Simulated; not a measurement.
# Neighbours in Cs₂HfI₆, shell by shell

Cs₂HfI₆ (space group Fm3̄m, No. 225), with a = 12.005 Å. This is the relaxed structure, by PBE.

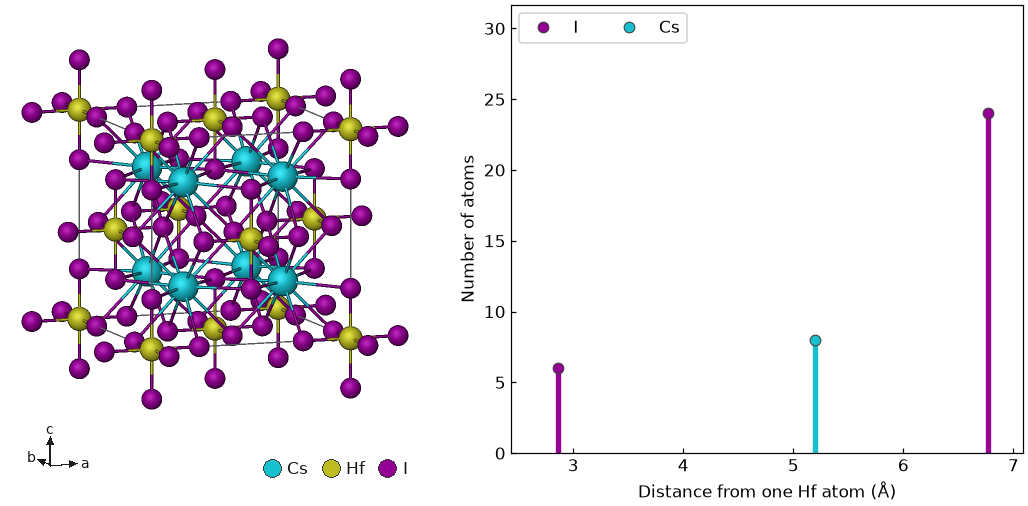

Counting outward from one Hf, the atoms come in shells: 6 I at 2.87 Å, 8 Cs at 5.20 Å and 24 I at 6.77 Å. A pair distribution function has its peaks at these distances, each broadened by the atoms' motion.

| distance (Å) | element | atoms |
| --- | --- | --- |
| 2.866 | I | 6 |
| 5.198 | Cs | 8 |
| 6.772 | I | 24 |

The run says nothing on whether this crystal structure is the stable one.

Cost of the run (cell relaxation, PBE, Cs2HfI6, 9 atoms, k-mesh 4×4×4, cutoff 420 eV): 70 s of wall time on 1 thread of Arm Neoverse V2, shared host.
